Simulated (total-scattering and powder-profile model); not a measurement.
# Lines and peaks in the powder pattern of Cr₂HgS₄

Cr₂HgS₄ (space group Fd3̄m, No. 227), with a = 10.300 Å (computed by DFT). The scan is simulated, not measured: kinematic lines for Cu Kα₁ radiation, an instrument's peak width, a background and counting noise; each point is the mean of five steps.

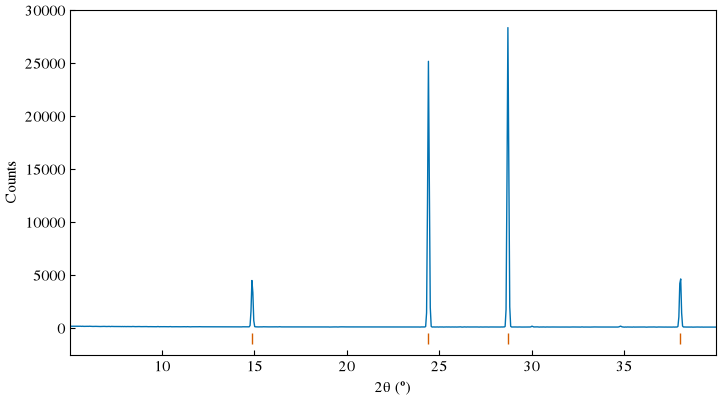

The ticks mark the lines that reach 0.4 % of the strongest; all four that reach 3 % of the strongest form maxima of their own. The highest peak, at 28.72°, is (311) with d = 3.106 Å.
